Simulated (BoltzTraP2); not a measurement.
# CdSe: S against the chemical potential

CdSe, cubic, space group F4̄3m (No. 216), with a = 6.008 Å. Bands from the unnamed code with LDA, interpolated and summed by BoltzTraP2 with a constant relaxation time.

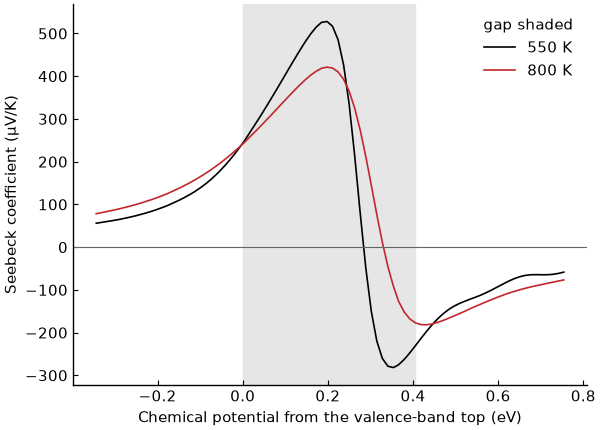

At 550 K S reaches 528 µV/K on the hole side of the gap and −282 µV/K on the electron side. It passes through zero at 0.28 eV, where the parts of holes and electrons cancel. The rule of Goldsmid and Sharp, E_g ≈ 2e|S|T at the largest |S|, gives 0.58 eV; the gap of these bands is 0.40 eV. The rule is rough where one side conducts better than the other, as here. LDA tends to make gaps too small, and the peaks with them. The bands have no spin–orbit coupling, which in a crystal with Cd shifts and splits the band edges somewhat. CdSe usually takes another structure.

Unless a measurement is named, the values are calculated.

Measured cost of this study's runs, whether or not they are used above (LDA, CdSe, 2 atoms), all on 2 threads of Arm Neoverse V2, shared host:

| program | run | k-mesh | cutoff | dense mesh | wall time |
| --- | --- | --- | --- | --- | --- |
| unnamed code | cell relaxation | 10×10×10 | 420 eV | – | 4.6 s |
| unnamed code | SCF, dense-mesh levels and bands, from a saved state | 10×10×10 | 420 eV | 20×20×20 | 11 s |
| BoltzTraP2 | BoltzTraP2 interpolation and integration | – | – | 20×20×20 | 4.2 s |
